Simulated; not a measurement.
# CsV₂O₅: which moments are parallel?

CsV₂O₅, hexagonal, space group P6mm (No. 183). Collinear spins, PBEsol+U. Red arrows stand for moments up, blue ones for moments down; the arrows' direction in space is only a way to draw them. Other atoms are drawn small. Thin lines mark a cell that repeats in the calculation.

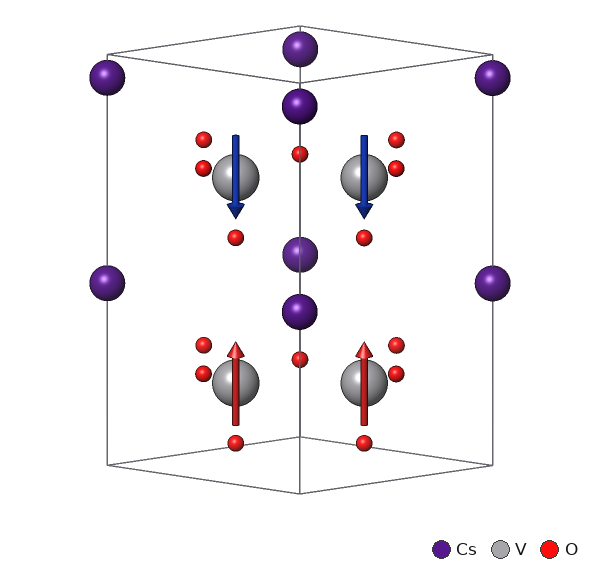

The V atoms carry 0.41 μB each, as the program attributes them to the atoms. Counted once each, as many moments point up as down, so the order is antiferromagnetic. Seen from any one V atom, all three V at 3.40 Å are parallel; both V at 5.63 Å are antiparallel; all six V at 5.89 Å are parallel. Whether this order is the lowest in energy takes runs of other orders to tell.

Run time: 14 s on 4 threads of Arm Neoverse V2, shared host (SCF, PBEsol+U, spin-polarised, CsV2O5, 16 atoms, k-mesh 6×6×2, cutoff 420 eV).
